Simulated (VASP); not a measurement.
# V3Sb2: structure and properties in VASP, part 5 of 7

Aim: relax V3Sb2, then compute properties on the relaxed cell. The start is a computed cell from the Materials Project.

VASP 6.6.1; LDA, spin-polarised from a ferromagnetic start; plane waves and PAW (V_sv, Sb).

So far. Step 5 (Band structure (LDA)): There is no gap at this level. Step 6 (Total and projected DOS (LDA)): The finer mesh and the other smearing move the Fermi level by -0.01 eV from the 6×6×6 run, a small shift, which tests the Fermi level alone. Of the states within 0.3 eV of the Fermi level, the largest shares in the PAW spheres are V d 75 %. The rest lies in smaller channels or between the spheres.

## 7. Vibrations at Γ (LDA) (continued)

Modes at Γ, with each element's share of the kinetic energy:

| mode | frequency (cm⁻¹) | symmetry | V % | Sb % |
| --- | --- | --- | --- | --- |
| 1 | -0.5 | acoustic | 39 | 61 |
| 2 | -0.3 | acoustic | 39 | 61 |
| 3 | -0.3 | acoustic | 39 | 61 |
| 4 | 60.4 | Eg | 47 | 53 |
| 5 | 60.4 | Eg | 47 | 53 |
| 6 | 94.7 | A1g | 12 | 88 |
| 7 | 112.6 | Eu | 11 | 89 |
| 8 | 112.6 | Eu | 11 | 89 |
| 9 | 133.3 | Eg | 16 | 84 |
| 10 | 133.3 | Eg | 16 | 84 |
| 11 | 138.9 | A2u | 16 | 84 |
| 12 | 157.9 | A1g | 24 | 76 |
| 13 | 176.0 | Eg | 80 | 20 |
| 14 | 176.0 | Eg | 80 | 20 |
| 15 | 185.6 | Eu | 78 | 22 |
| 16 | 185.6 | Eu | 78 | 22 |
| 17 | 211.3 | A2u | 76 | 24 |
| 18 | 248.3 | A2g | 100 | 0 |
| 19 | 253.1 | Eg | 89 | 11 |
| 20 | 253.1 | Eg | 89 | 11 |
| 21 | 259.9 | A2u | 69 | 31 |
| 22 | 266.4 | A1g | 69 | 31 |
| 23 | 269.6 | Eu | 98 | 2 |
| 24 | 269.6 | Eu | 98 | 2 |
| 25 | 273.9 | A1u | 100 | 0 |
| 26 | 276.9 | A1g | 95 | 5 |
| 27 | 293.7 | Eg | 69 | 31 |
| 28 | 293.7 | Eg | 69 | 31 |
| 29 | 297.2 | Eu | 74 | 26 |
| 30 | 297.2 | Eu | 74 | 26 |

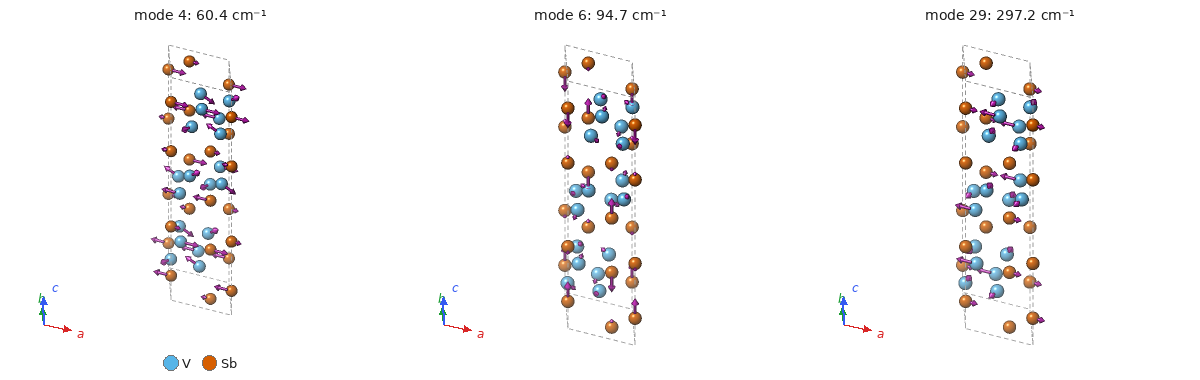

Displacement patterns of modes 4, 6 and 29 at Γ; arrows are exaggerated. Some periodic images of atoms are drawn too.

The three acoustic modes lie within 0.5 cm⁻¹ of zero, and all others are real. By the characters of their eigenvectors the optical modes sort into (cm⁻¹) Raman active: Eg 60, A1g 95, Eg 133, A1g 158, Eg 176, Eg 253, A1g 266, A1g 277, Eg 294; infrared active: Eu 113, A2u 139, Eu 186, A2u 211, A2u 260, Eu 270, Eu 297; silent: A2g 248, A1u 274. With a centre of inversion no mode is active in both.

## 8. Volume scan with LDA, volume scale 0.94

An equation of state needs energies on both sides of the minimum, all on one mesh and cutoff.

Contents of INCAR:

```
SYSTEM = V3Sb2
PREC = Accurate
ENCUT = 400
EDIFF = 1E-06
NELM = 100
ISMEAR = 1
SIGMA = 0.2
LREAL = .FALSE.
ALGO = Normal
GGA = CA
NBANDS = 72
ISPIN = 2
MAGMOM = 2 2 2 2 2 2 0 0 0 0
LASPH = .TRUE.
LMAXMIX = 4
LORBIT = 11
LWAVE = .FALSE.
LCHARG = .FALSE.
KPAR = 8
ISIF = 2
```

Contents of POSCAR:

```
V3Sb2
1.0
   -5.2885904537      0.0000000000      0.0000000000
    2.6442952269     -4.5800536832      0.0000000000
    2.6442952269      1.5266845610      6.5292380252
V Sb
6 4
Direct
    0.7299257439      0.6016045548      0.3315302987
    0.7299257439      0.1283211891      0.3315302987
    0.2032091096      0.6016045548      0.3315302987
    0.7967908904      0.3983954452      0.6684697013
    0.2700742561      0.3983954452      0.6684697013
    0.2700742561      0.8716788109      0.6684697013
    0.2195697718      0.1097848859      0.3293546577
    0.7804302282      0.8902151141      0.6706453423
    0.6618531400      0.3309265700      0.9927797100
    0.3381468600      0.6690734300      0.0072202900
```

Contents of KPOINTS:

```
Automatic mesh
0
Gamma
6 6 6
0 0 0
```

The projector-augmented-wave data sets are V_sv and Sb (LDA family, release 64).

On the command line:

```
$ mpirun -np 8 vasp_std
```

Log:

```text
[... set-up lines as in an earlier step ...]
 entering main loop
       N       E                     dE             d eps       ncg     rms          rms(c)
DAV:   1     0.123696069994E+04    0.12370E+04   -0.46468E+04  9968   0.117E+03
DAV:   2    -0.130386009872E+02   -0.12500E+04   -0.11987E+04  9768   0.433E+02
DAV:   3    -0.825610671045E+02   -0.69522E+02   -0.66679E+02 10776   0.114E+02
DAV:   4    -0.843646753915E+02   -0.18036E+01   -0.17960E+01 10608   0.184E+01
DAV:   5    -0.843905345612E+02   -0.25859E-01   -0.25855E-01 10536   0.247E+00    0.552E+01
DAV:   6    -0.806143965338E+02    0.37761E+01   -0.33245E+01 10120   0.304E+01    0.145E+01
DAV:   7    -0.806073472084E+02    0.70493E-02   -0.43125E+00 10168   0.111E+01    0.137E+01
DAV:   8    -0.804421541939E+02    0.16519E+00   -0.84192E-01 10232   0.477E+00    0.380E+00
DAV:   9    -0.804145134702E+02    0.27641E-01   -0.12438E-01 10904   0.154E+00    0.102E+00
DAV:  10    -0.804102340478E+02    0.42794E-02   -0.22088E-02 10096   0.886E-01    0.579E-01
DAV:  11    -0.804094388170E+02    0.79523E-03   -0.17704E-03 10768   0.209E-01    0.115E-01
DAV:  12    -0.804094005703E+02    0.38247E-04   -0.28556E-04 10392   0.776E-02    0.571E-02
DAV:  13    -0.804093981675E+02    0.24028E-05   -0.54116E-05 10072   0.377E-02    0.310E-02
DAV:  14    -0.804093996367E+02   -0.14692E-05   -0.47647E-06  8536   0.911E-03    0.845E-03
DAV:  15    -0.804093995749E+02    0.61860E-07   -0.90358E-07  6128   0.540E-03
   1 F= -.80409400E+02 E0= -.80399799E+02  d E =-.288007E-01  mag=    -0.0002
```

It took 51 s on 8 MPI ranks of AMD EPYC 9R45, shared host; peak memory 3.5 GiB.

Parts of OUTCAR (step 8):

```text
   ENCUT  =  400.0 eV  29.40 Ry    5.42 a.u.   8.62  8.62 11.75*2*pi/ulx,y,z

   NELECT =      98.0000    total number of electrons

 E-fermi :  11.3438

 spin component 1
 k-point     1 :       0.0000    0.0000    0.0000
  band No.  band energies     occupation
    ...
     45      10.0040      1.00000
     46      10.3205      1.00000
     47      10.5415      1.00000
     48      10.5415      1.00000
     49      10.8267      1.00078
     50      11.8797     -0.00050
     51      12.4804     -0.00000
     52      12.4804     -0.00000
     53      12.6453     -0.00000
     54      12.6453     -0.00000
    ...

 k-point     2 :       0.1667    0.0000    0.0000
  band No.  band energies     occupation
    ...
     45      10.0179      1.00000
     46      10.1410      1.00000
     47      10.6190      1.00000
     48      10.7331      1.00007
     49      11.2067      0.95465
     50      11.7870     -0.00374
     51      12.2513     -0.00000
     52      12.4640     -0.00000
     53      12.5646     -0.00000
     54      12.6677     -0.00000
    ...

  Total       11.1427962     11.1427962     10.8040196     -0.0000000     -0.0000000      0.0000000
  in kB      112.8838368    112.8838368    109.4518083     -0.0000000     -0.0000000      0.0000000
  external PRESSURE =     111.7398273 kB  Pullay stress =       0.0000000 kB

 POSITION                                       TOTAL-FORCE (eV/Angst)
 -----------------------------------------------------------------------------------
     -1.39279     -2.24924      2.16464         0.154513     -0.089208     -0.052988
     -2.64430     -0.08158      2.16464        -0.000000      0.178416     -0.052988
      1.39279     -2.24924      2.16464        -0.154513     -0.089208     -0.052988
     -1.39279     -0.80413      4.36460         0.154513      0.089208      0.052988
      1.39279     -0.80413      4.36460        -0.154513      0.089208      0.052988
      2.64430     -2.97179      4.36460         0.000000     -0.178416      0.052988
      0.00000     -0.00000      2.15043        -0.000000      0.000000     -0.453661
      0.00000     -3.05337      4.37880         0.000000     -0.000000      0.453661
      0.00000     -0.00000      6.48210        -0.000000      0.000000     -0.071454
      0.00000     -3.05337      0.04714         0.000000     -0.000000      0.071454
 -----------------------------------------------------------------------------------
    total drift:                               -0.000000     -0.000000     -0.000000

  FREE ENERGIE OF THE ION-ELECTRON SYSTEM (eV)
  ---------------------------------------------------
  free  energy   TOTEN  =       -80.4093995749 eV

  energy  without entropy=      -80.3805989018  energy(sigma->0) =      -80.39979935

 magnetization (x)
# of ion       s       p       d       tot
------------------------------------------
    1       -0.000  -0.000  -0.000  -0.000
    2       -0.000  -0.000  -0.000  -0.000
    3       -0.000  -0.000  -0.000  -0.000
    4       -0.000  -0.000  -0.000  -0.000
    5       -0.000  -0.000  -0.000  -0.000
    6       -0.000  -0.000  -0.000  -0.000
    7        0.000  -0.000  -0.000  -0.000
    8        0.000  -0.000  -0.000  -0.000
    9        0.000   0.000  -0.000   0.000
   10        0.000   0.000  -0.000   0.000
--------------------------------------------------
tot          0.000  -0.000  -0.001  -0.001

[... 3 parts as in an earlier step ...]

[... 18 further parts left out ...]
```

The scan keeps the cell's shape and the fractional positions fixed.

This step gave:

```
irreducible k-points    : 32
free energy (TOTEN)     : -80.4094 eV
energy at zero smearing : -80.3998 eV
Fermi energy            : 11.34 eV
pressure                : 11.17 GPa
```

Force by atom:

| atom | x (eV/Å) | y (eV/Å) | z (eV/Å) | size |
| --- | --- | --- | --- | --- |
| V1 | 0.155 | -0.089 | -0.053 | 0.186 |
| V2 | 0.000 | 0.178 | -0.053 | 0.186 |
| V3 | -0.155 | -0.089 | -0.053 | 0.186 |
| V4 | 0.155 | 0.089 | 0.053 | 0.186 |
| V5 | -0.155 | 0.089 | 0.053 | 0.186 |
| V6 | 0.000 | -0.178 | 0.053 | 0.186 |
| Sb7 | 0.000 | 0.000 | -0.454 | 0.454 |
| Sb8 | 0.000 | 0.000 | 0.454 | 0.454 |
| Sb9 | 0.000 | 0.000 | -0.071 | 0.071 |
| Sb10 | 0.000 | 0.000 | 0.071 | 0.071 |

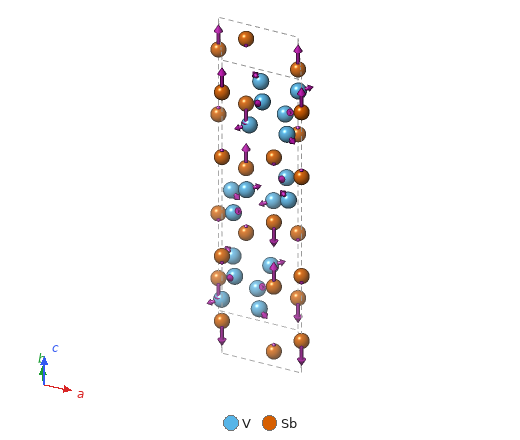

Force as arrows, the longest 0.454 eV/Å. Some periodic images of atoms are drawn too.

The pressure here is 11.17 GPa.

## 9. Volume scan with LDA, volume scale 0.96

INCAR is that of step 8.

Edit POSCAR of step 8 so:

```diff
@@ -2,5 +2,5 @@
 1.0
-   -5.2885904537      0.0000000000      0.0000000000
-    2.6442952269     -4.5800536832      0.0000000000
-    2.6442952269      1.5266845610      6.5292380252
+   -5.3258352756      0.0000000000      0.0000000000
+    2.6629176378     -4.6123086451      0.0000000000
+    2.6629176378      1.5374362150      6.5752200897
 V Sb
```

KPOINTS is that of step 8.

On the command line:

```
$ mpirun -np 8 vasp_std
```

Log:

```text
[... set-up lines as in an earlier step ...]
 entering main loop
       N       E                     dE             d eps       ncg     rms          rms(c)
DAV:   1     0.122641565106E+04    0.12264E+04   -0.46425E+04  9920   0.116E+03
DAV:   2    -0.147549117310E+02   -0.12412E+04   -0.11908E+04  9800   0.431E+02
DAV:   3    -0.829311753626E+02   -0.68176E+02   -0.65279E+02 10736   0.113E+02
DAV:   4    -0.847158718439E+02   -0.17847E+01   -0.17772E+01 10504   0.184E+01
DAV:   5    -0.847436719200E+02   -0.27800E-01   -0.27795E-01 10656   0.258E+00    0.536E+01
DAV:   6    -0.808699965442E+02    0.38737E+01   -0.35173E+01 10144   0.311E+01    0.138E+01
DAV:   7    -0.808251791513E+02    0.44817E-01   -0.46860E+00 10120   0.116E+01    0.131E+01
DAV:   8    -0.806481251836E+02    0.17705E+00   -0.90860E-01 10216   0.494E+00    0.361E+00
DAV:   9    -0.806215233580E+02    0.26602E-01   -0.12603E-01 10976   0.152E+00    0.997E-01
DAV:  10    -0.806174118160E+02    0.41115E-02   -0.21447E-02 10184   0.867E-01    0.558E-01
DAV:  11    -0.806167037465E+02    0.70807E-03   -0.17486E-03 10824   0.205E-01    0.116E-01
DAV:  12    -0.806166670194E+02    0.36727E-04   -0.28597E-04 10480   0.770E-02    0.555E-02
DAV:  13    -0.806166655601E+02    0.14593E-05   -0.52582E-05 10048   0.369E-02    0.289E-02
DAV:  14    -0.806166671009E+02   -0.15408E-05   -0.43136E-06  8504   0.869E-03    0.861E-03
DAV:  15    -0.806166670616E+02    0.39299E-07   -0.77069E-07  5928   0.486E-03
   1 F= -.80616667E+02 E0= -.80607234E+02  d E =-.282980E-01  mag=    -0.0002
```

The job ended after 51 s (8 MPI ranks; peak memory 3.5 GiB; 6.7 min of CPU time).

Parts of OUTCAR (step 9):

```text
   ENCUT  =  400.0 eV  29.40 Ry    5.42 a.u.   8.69  8.69 11.84*2*pi/ulx,y,z

   NELECT =      98.0000    total number of electrons

 E-fermi :  11.0419

 spin component 1
 k-point     1 :       0.0000    0.0000    0.0000
  band No.  band energies     occupation
    ...
     45       9.7406      1.00000
     46       9.9927      1.00000
     47      10.2607      1.00000
     48      10.2607      1.00000
     49      10.5097      1.00055
     50      11.5680     -0.00063
     51      12.1473     -0.00000
     52      12.1473     -0.00000
     53      12.3077     -0.00000
     54      12.3077     -0.00000
    ...

 k-point     2 :       0.1667   -0.0000   -0.0000
  band No.  band energies     occupation
    ...
     45       9.7521      1.00000
     46       9.8428      1.00000
     47      10.3324      1.00000
     48      10.4506      1.00012
     49      10.8927      0.97486
     50      11.4782     -0.00426
     51      11.9207     -0.00000
     52      12.1290     -0.00000
     53      12.2300     -0.00000
     54      12.3310     -0.00000
    ...

  Total        7.1458709      7.1458709      6.9528802      0.0000000     -0.0000000      0.0000000
  in kB       70.8841872     70.8841872     68.9697960      0.0000000     -0.0000000      0.0000000
  external PRESSURE =      70.2460568 kB  Pullay stress =       0.0000000 kB

 POSITION                                       TOTAL-FORCE (eV/Angst)
 -----------------------------------------------------------------------------------
     -1.40260     -2.26508      2.17988         0.099324     -0.057345     -0.036045
     -2.66292     -0.08215      2.17988        -0.000000      0.114689     -0.036045
      1.40260     -2.26508      2.17988        -0.099324     -0.057345     -0.036045
     -1.40260     -0.80979      4.39534         0.099324      0.057345      0.036045
      1.40260     -0.80979      4.39534        -0.099324      0.057345      0.036045
      2.66292     -2.99272      4.39534        -0.000000     -0.114689      0.036045
     -0.00000     -0.00000      2.16558        -0.000000      0.000000     -0.285445
      0.00000     -3.07487      4.40964         0.000000     -0.000000      0.285445
      0.00000     -0.00000      6.52775        -0.000000      0.000000     -0.046570
     -0.00000     -3.07487      0.04747        -0.000000     -0.000000      0.046570
 -----------------------------------------------------------------------------------
    total drift:                               -0.000000     -0.000000     -0.000000

  FREE ENERGIE OF THE ION-ELECTRON SYSTEM (eV)
  ---------------------------------------------------
  free  energy   TOTEN  =       -80.6166670616 eV

  energy  without entropy=      -80.5883690222  energy(sigma->0) =      -80.60723438

 magnetization (x)
# of ion       s       p       d       tot
------------------------------------------
    1       -0.000  -0.000  -0.000  -0.000
    2       -0.000  -0.000  -0.000  -0.000
    3       -0.000  -0.000  -0.000  -0.000
    4       -0.000  -0.000  -0.000  -0.000
    5       -0.000  -0.000  -0.000  -0.000
    6       -0.000  -0.000  -0.000  -0.000
    7        0.000   0.000  -0.000   0.000
    8        0.000   0.000  -0.000   0.000
    9        0.000   0.000  -0.000   0.000
   10        0.000   0.000  -0.000   0.000
--------------------------------------------------
tot          0.000  -0.000  -0.000  -0.000

[... 3 parts as in an earlier step ...]

[... 18 further parts left out ...]
```

This step gave:

```
free energy (TOTEN)     : -80.6167 eV
energy at zero smearing : -80.6072 eV
Fermi energy            : 11.04 eV
pressure                : 7.025 GPa
```

Force by atom:

| atom | x (eV/Å) | y (eV/Å) | z (eV/Å) | size |
| --- | --- | --- | --- | --- |
| V1 | 0.099 | -0.057 | -0.036 | 0.120 |
| V2 | 0.000 | 0.115 | -0.036 | 0.120 |
| V3 | -0.099 | -0.057 | -0.036 | 0.120 |
| V4 | 0.099 | 0.057 | 0.036 | 0.120 |
| V5 | -0.099 | 0.057 | 0.036 | 0.120 |
| V6 | 0.000 | -0.115 | 0.036 | 0.120 |
| Sb7 | 0.000 | 0.000 | -0.285 | 0.285 |
| Sb8 | 0.000 | 0.000 | 0.285 | 0.285 |
| Sb9 | 0.000 | 0.000 | -0.047 | 0.047 |
| Sb10 | 0.000 | 0.000 | 0.047 | 0.047 |

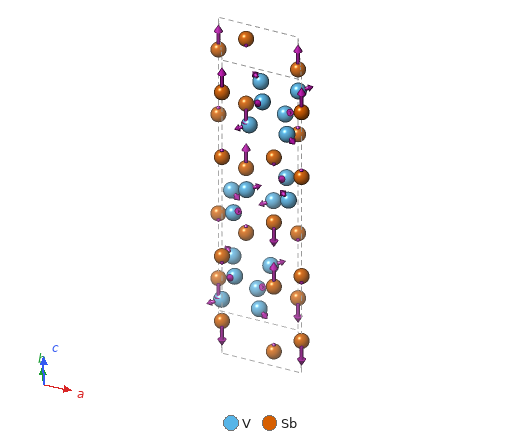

Force as arrows, the longest 0.285 eV/Å. Some periodic images of atoms are drawn too.

The pressure falls from 11.17 to 7.02 GPa.

## 10. Volume scan with LDA, volume scale 0.98

INCAR is that of step 9.

Edit POSCAR of step 9 so:

```diff
@@ -2,5 +2,5 @@
 1.0
-   -5.3258352756      0.0000000000      0.0000000000
-    2.6629176378     -4.6123086451      0.0000000000
-    2.6629176378      1.5374362150      6.5752200897
+   -5.3625663347      0.0000000000      0.0000000000
+    2.6812831674     -4.6441186755      0.0000000000
+    2.6812831674      1.5480395585      6.6205678681
 V Sb
```

KPOINTS is that of step 9.

On the command line:

```
$ mpirun -np 8 vasp_std
```

Log:

```text
[... set-up lines as in an earlier step ...]
 entering main loop
       N       E                     dE             d eps       ncg     rms          rms(c)
DAV:   1     0.122670053704E+04    0.12267E+04   -0.46587E+04  9968   0.116E+03
DAV:   2    -0.141564156090E+02   -0.12409E+04   -0.11896E+04  9808   0.429E+02
DAV:   3    -0.831583352860E+02   -0.69002E+02   -0.66127E+02 10880   0.113E+02
DAV:   4    -0.849885554825E+02   -0.18302E+01   -0.18213E+01 10608   0.184E+01
[...]
DAV:  13    -0.807415894882E+02   -0.33241E-06   -0.50860E-05 10080   0.358E-02    0.265E-02
DAV:  14    -0.807415911916E+02   -0.17034E-05   -0.38985E-06  8296   0.837E-03    0.909E-03
DAV:  15    -0.807415911832E+02    0.83946E-08   -0.65734E-07  5824   0.437E-03
   1 F= -.80741591E+02 E0= -.80732331E+02  d E =-.277815E-01  mag=    -0.0001
```

The job ended after 52 s (8 MPI ranks; peak memory 3.5 GiB; 6.8 min of CPU time).

OUTCAR, selected parts (step 10):

```text
  Total        3.4166307      3.4166307      3.3556364     -0.0000000     -0.0000000      0.0000000
  in kB       33.1999474     33.1999474     32.6072558     -0.0000000     -0.0000000      0.0000000
  external PRESSURE =      33.0023835 kB  Pullay stress =       0.0000000 kB

 POSITION                                       TOTAL-FORCE (eV/Angst)
 -----------------------------------------------------------------------------------
     -1.41228     -2.28070      2.19492         0.046785     -0.027011     -0.018660
     -2.68128     -0.08272      2.19492        -0.000000      0.054022     -0.018660
      1.41228     -2.28070      2.19492        -0.046785     -0.027011     -0.018660
     -1.41228     -0.81538      4.42565         0.046785      0.027011      0.018660
      1.41228     -0.81538      4.42565        -0.046785      0.027011      0.018660
      2.68128     -3.01336      4.42565         0.000000     -0.054022      0.018660
      0.00000      0.00000      2.18051        -0.000000     -0.000000     -0.131703
      0.00000     -3.09608      4.44005         0.000000     -0.000000      0.131703
      0.00000     -0.00000      6.57277        -0.000000     -0.000000     -0.023166
      0.00000     -3.09608      0.04780         0.000000      0.000000      0.023166
 -----------------------------------------------------------------------------------
    total drift:                               -0.000000     -0.000000     -0.000000

  FREE ENERGIE OF THE ION-ELECTRON SYSTEM (eV)
  ---------------------------------------------------
  free  energy   TOTEN  =       -80.7415911832 eV

  energy  without entropy=      -80.7138097304  energy(sigma->0) =      -80.73233070

 magnetization (x)
# of ion       s       p       d       tot
------------------------------------------
    1       -0.000  -0.000  -0.000  -0.000
    2       -0.000  -0.000  -0.000  -0.000
    3       -0.000  -0.000  -0.000  -0.000
    4       -0.000  -0.000  -0.000  -0.000
    5       -0.000  -0.000  -0.000  -0.000
    6       -0.000  -0.000  -0.000  -0.000
    7        0.000   0.000  -0.000   0.000
    8        0.000   0.000  -0.000   0.000
    9        0.000   0.000  -0.000   0.000
   10        0.000   0.000  -0.000   0.000
--------------------------------------------------
tot          0.000   0.000  -0.000  -0.000

[... 1 part as in an earlier step ...]

[... 2 further parts left out ...]
[key lines of the parts left out:]
E-fermi :  10.7514
```

The pressure falls from 7.02 to 3.30 GPa.

The run ends at a pressure of 3.30 GPa, with forces up to 0.13 eV/Å.

## 11. Volume scan with LDA, volume scale 1

INCAR is that of step 10.

Edit POSCAR of step 10 so:

```diff
@@ -2,5 +2,5 @@
 1.0
-   -5.3625663347      0.0000000000      0.0000000000
-    2.6812831674     -4.6441186755      0.0000000000
-    2.6812831674      1.5480395585      6.6205678681
+   -5.3988009902      0.0000000000      0.0000000000
+    2.6994004951     -4.6754988076      0.0000000000
+    2.6994004951      1.5584996025      6.6653027918
 V Sb
```

KPOINTS is that of step 10.

On the command line:

```
$ mpirun -np 8 vasp_std
```

Log:

```text
[... set-up lines as in an earlier step ...]
 entering main loop
       N       E                     dE             d eps       ncg     rms          rms(c)
[... 15 cycles as in an earlier step ...]
   1 F= -.80791859E+02 E0= -.80782783E+02  d E =-.272291E-01  mag=     0.0001
```

Wall time 52 s (8 MPI ranks); peak memory 3.6 GiB.

From OUTCAR (step 11):

```text
[... 7 parts as in an earlier step ...]

[... 1 further part left out ...]
[key lines of the parts left out:]
E-fermi :  10.4718
```

The pressure falls from 3.30 to -0.04 GPa.

The run ends at a pressure of -0.04 GPa, with forces up to 0.0090 eV/Å.

(Part 5 of 7 ends here.)

[Lines on the potential files, build, host, timing and source positions are cut from VASP's logs without a mark.]

[Logs are printed without paths, hosts, clocks, repeated set-up lines and the standing remarks that a program may print on its own settings, such as how far it seeks lower states.]

[Hosts, paths, dates, database ids (printed as entryN), source tags and the programs' standing remarks are cut or masked in the printed files.]

[A measured line is paired with the nearest computed mode of its activity, which favours agreement.]

[In band tables of VASP the shares of atoms and orbitals are scaled to a sum of 1 inside the atoms' spheres.]
